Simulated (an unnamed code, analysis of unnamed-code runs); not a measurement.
# Migration in CsCaF3 (Pm-3m): Na_i hop between interstitial places, charge +1, part 2 of 4

How high is the barrier when Na changes place in CsCaF3 (Pm-3m)? The case: Na_i hop between interstitial places, charge +1, in a cell of 40 host atoms with 1 Na put in.

unnamed code; plane-wave PAW DFT, PBEsol; nudged elastic band between two relaxed defect structures at fixed charge in a uniform background.

So far: The starting structure; Relaxation of the start point, charge +1.

## (3) Relaxation of the end point, charge +1

Level of this step: plane-wave PAW DFT, PBEsol; relaxation of all atoms of a defect supercell at fixed charge in a uniform background (unnamed code).

The end point is relaxed in the same cell and settings, so that the two energies compare.

qp1.end/input.yaml reads:

```yaml
crystal:
  lattice:
    - [8.98746522, 0.0, 0.0]
    - [0.0, 8.98746522, 0.0]
    - [0.0, 0.0, 8.98746522]
  atoms:
    - { symbol: Cs, position: [0.0, 0.0, 0.0] }
    - { symbol: Ca, position: [0.25, 0.25, 0.25] }
    - { symbol: F, position: [0.0, 0.25, 0.25] }
    - { symbol: F, position: [0.25, 0.0, 0.25] }
    - { symbol: F, position: [0.25, 0.25, 0.0] }
    - { symbol: Cs, position: [0.0, 0.0, 0.5] }
[... 1 atom line left out ...]
    - { symbol: F, position: [0.0, 0.25, 0.75] }
[... 2 atom lines left out ...]
    - { symbol: Cs, position: [0.0, 0.5, 0.0] }
[... 10 atom lines left out ...]
    - { symbol: Ca, position: [0.75, 0.25, 0.25] }
[... 1 atom line left out ...]
    - { symbol: F, position: [0.75, 0.0, 0.25] }
    - { symbol: F, position: [0.75, 0.25, 0.0] }
[... 15 atom lines left out ...]
    - { symbol: Na, position: [0.0, 0.25, 0.0] }
total_charge: 1
basis:
  ecutwfc: 420
  xc_grid: 2
hamiltonian:
  xc: pbesol
kpoints:
  mp_grid: { grid: [1, 1, 1] }
scf:
  occupations: { method: fixed }
  max_iter: 80
output:
  forces: true
relax:
  f_tol: 0.02
  max_steps: 70
  random_displacement: { amplitude: 0.03, seed: 7482 }
```

On the command line:

```console
$ dft run input.yaml --threads 4 --pin off --max-ram 7536MiB --backend cpu --events-out ev --progress --plain --runs-dir out
```

Numbers of over 12 decimals in the logs are rounded to 6 here.

Output:

```text
[...]
Crystal: 41 atoms, lattice volume = 725.958 Å³
Basis set: ecut = 420 eV, 14147 PW (Γ), exchange–correlation on 128×128×128 points (8 copies of the dense FFT grid, shifted against one another)
Bands: 205, of which v1, the nominal top of the filled ones, is band 164 counted from 1 (163 counted from 0)
Symmetry: 1 space group operations
k-points: 1
[...]
SCF iter   1: F=—  HF=-79802.890643 eV  |F-HF|=—  |Δ(HF+E_count)|=         —  Δρ=2.12e-2  dr2=9.81e0  ethr=1.77e-3  ⟨swp⟩=5.0  Hψ=615  notcnv=0  defer=37
[...]
SCF iter   8: F=-79798.552151 eV  HF=-79798.552149 eV  |F-HF|=1.22e-6  |Δ(HF+E_count)|=   5.99e-6  Δρ=3.32e-5  dr2=6.41e-6  ethr=3.05e-9  ⟨swp⟩=2.0  Hψ=694  notcnv=0
SCF 1 converged in 8 iterations: F = -79798.552151 eV  dr2 = 6.41e-6
[...]
atom  24  F     -0.00153557     0.00256650     0.00127332
  atom  25  F      0.00679877    -0.00153992    -0.00062234
  [... 15 atoms left out ...]
  atom  41  Na     0.00090819    -0.01258527     0.00180402
  max |Σ_I F_I| component: 8.25e-5 eV/Å
--- Relaxed structure (6 steps of the walk, 6 accepted, 0 SCFs on fresh bases) ---
  F+E_penalty+E_count = -79801.22214581 eV   max|allowed force component| = 1.259e-2 eV/Å
  atoms:
    - { symbol: Cs, position: [0.000110, -0.054133, 0.000394] }
    - { symbol: Ca, position: [0.253333, 0.249654, 0.253510] }
    - { symbol: F, position: [-0.000337, 0.250189, 0.238137] }
    - { symbol: F, position: [0.245626, -0.000396, 0.246210] }
    - { symbol: F, position: [0.238129, 0.249779, -0.000185] }
    [... 7 atoms left out ...]
    - { symbol: F, position: [-8.462235872005289e-5, 0.749174, 0.252486] }
    [... 8 atoms left out ...]
    - { symbol: Ca, position: [0.746004, 0.249685, 0.253553] }
    [... 1 atom left out ...]
    - { symbol: F, position: [0.754152, -0.000327, 0.245763] }
    - { symbol: F, position: [0.760633, 0.250278, -0.000193] }
    [... 15 atoms left out ...]
    - { symbol: Na, position: [-0.000682, 0.249245, -0.000661] }
[key lines of the parts left out:]
SCF converged after 4 iterations
Free energy (F): -79801.222146 eV
Fermi energy:    2.952950 eV
```

Run time: 18 s. Hardware: 4 threads of Arm Neoverse V1, shared host; peak memory 0.77 GiB; 65 s of CPU time.

Step by step:

| step | energy less that of the first step (eV) | largest force component (eV/Å) |
| --- | --- | --- |
| 1 | 0.0000 | 5.8751 |
| 2 | -1.8863 | 2.5542 |
| 3 | -2.5899 | 0.5506 |
| 4 | -2.6611 | 0.1165 |
| 5 | -2.6700 | 0.0124 |
| 6 | -2.6700 | 0.0126 |

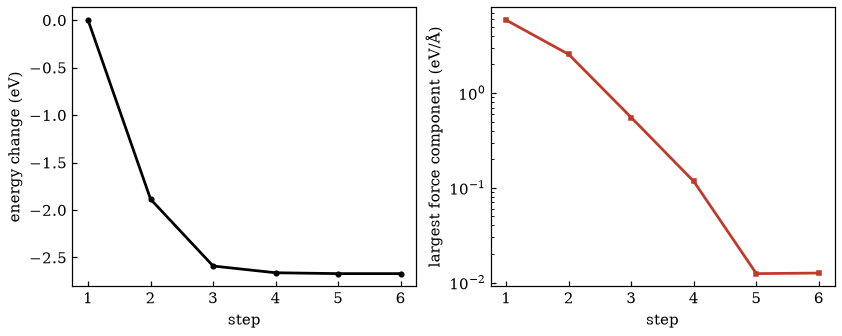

Energy and largest force along the relaxation.

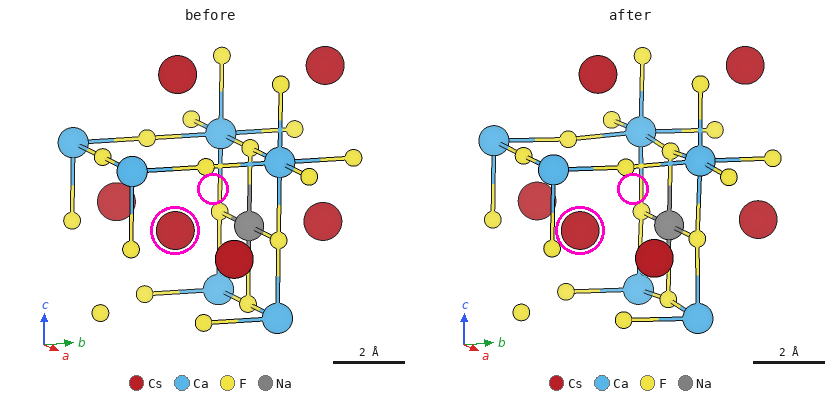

Before and after: the atoms that start within 5 Å of the centre. Cs1, which moves most, is ringed if it is among them. A ring with no atom in it marks the middle of the ideal hop.

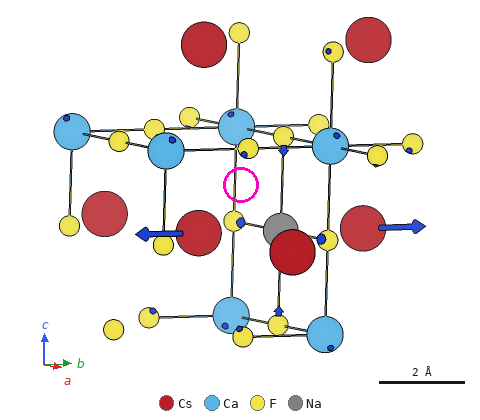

Displacements in the relaxation from the typed sites near the centre, exaggerated, the mean shift taken out; the longest in the cell stands for 0.48 Å. A ring marks the middle of the ideal hop wherever no atom is near it.

The atoms that moved most (Å, from the sites as typed, ahead of the random displacement, the mean shift of all atoms taken out):

| atom | dx | dy | dz | length |
| --- | --- | --- | --- | --- |
| Cs1 | 0.003 | -0.483 | 0.004 | 0.483 |
| Cs11 | 0.003 | 0.474 | 0.002 | 0.474 |
| F3 | -0.001 | 0.005 | -0.106 | 0.106 |
| F5 | -0.105 | 0.001 | -0.001 | 0.105 |
| F25 | 0.097 | 0.006 | -0.001 | 0.098 |
| F8 | -0.001 | 0.003 | 0.096 | 0.096 |
| F24 | 0.039 | 0.000 | -0.038 | 0.054 |
| F29 | 0.037 | 0.001 | 0.040 | 0.054 |

Neighbours of Na41 at the end:

| atom | distance (Å) |
| --- | --- |
| F8 | 2.145 |
| F25 | 2.145 |
| F3 | 2.146 |
| F5 | 2.146 |
| Cs11 | 2.724 |
| Cs1 | 2.727 |
| Ca27 | 3.220 |
| Ca7 | 3.224 |
| Ca22 | 3.225 |
| Ca2 | 3.230 |

Read from the output:

```yaml
free_energy: -79801.2221 eV
largest_move_from_the_ideal_geometry_of_this_structure_a_common_shift_of_the_far_atoms_taken_out: 0.4847 Å
```

The relaxation gained 2.670 eV and ended with a largest force component of 0.013 eV/Å. The end lies within 1 meV of the start.

(Continued in part 3 of 4.)

[Logs are printed without paths, hosts, clocks, repeated set-up lines and the standing remarks that a program may print on its own settings, such as how far it seeks lower states.]

[Hosts, paths, dates, database ids (printed as entryN), source tags and the programs' standing remarks are cut or masked in the printed files.]
